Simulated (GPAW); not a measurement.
# X-ray absorption near the C K edge of W₂C

W₂C in the trigonal space group P3̄m1, a = 3.070 Å and c = 4.678 Å. The absorbing C atom has six W at 2.13 Å as nearest neighbours. The C K edge was computed with PBE in GPAW, from dipole transitions into the empty bands. One of the 24 atoms of the repeated cell carries a core hole, and the excited electron sits in the lowest empty state. The lines are broadened by a Gaussian of 0.9 eV full width that widens to 3.5 eV at 25 eV.

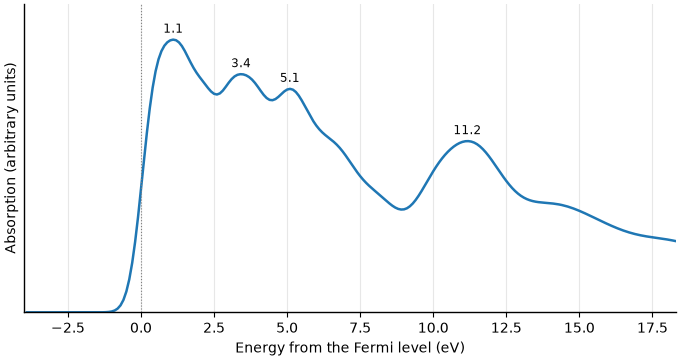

The dipole rule lets the 1s electron go into empty p states of the C atom alone. The strongest maximum lies 1.1 eV above the Fermi level; further maxima stand at 3.4 eV, 5.1 eV and 11.2 eV (87 %, 82 % and 63 % of its height). The cell is small for a core hole: its images are 7.1 Å away. Part of the fall towards the end of the range may be lost weight, since the method's partial waves grow incomplete there. The cell comes from a calculation, not from diffraction.

What the underlying runs cost (GPAW, PBE, W2C, cutoff 430 eV), all on 4 MPI ranks of Intel Xeon 6975P-C (Granite Rapids), shared host:

| run | atoms | k-mesh | spectrum's k-mesh | empty bands | core hole | wall time |
| --- | --- | --- | --- | --- | --- | --- |
| SCF | 3 | 9×9×5 | – | – | – | 8.7 s |
| core-level spectrum | 24 | 3×3×3 | 4×4×4 | 264 | XCH | 14 min |
